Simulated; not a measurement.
# Neighbours in EuN, shell by shell

EuN in the cubic space group Fm3̄m, a = 4.919 Å. This is the relaxed structure, by PBEsol with D3(BJ) dispersion.

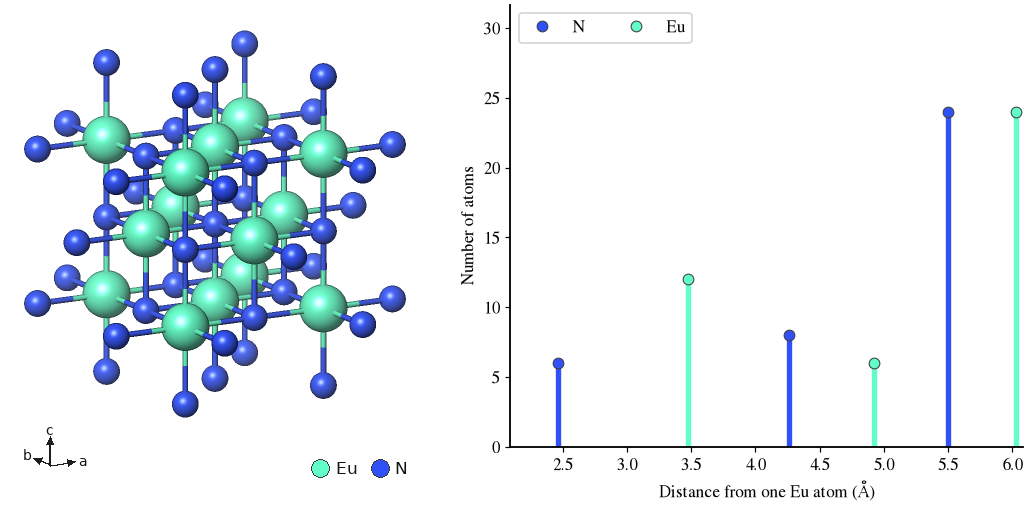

Counting outward from one Eu, the atoms come in shells: 6 N at 2.46 Å, 12 Eu at 3.48 Å, 8 N at 4.26 Å and 6 Eu at 4.92 Å. These are the distances at which a pair distribution function of the crystal peaks. The nearest other Eu atoms lie 3.48 Å away, 1.41 times as far as the first shell.

| distance (Å) | element | atoms |
| --- | --- | --- |
| 2.460 | N | 6 |
| 3.478 | Eu | 12 |
| 4.260 | N | 8 |
| 4.919 | Eu | 6 |
| 5.500 | N | 24 |
| 6.025 | Eu | 24 |

Run time: 21 s on 4 threads of Arm Neoverse N1, shared host (cell relaxation, PBEsol+D3(BJ), spin-polarised, EuN, 2 atoms, k-mesh 12×12×12, cutoff 420 eV).
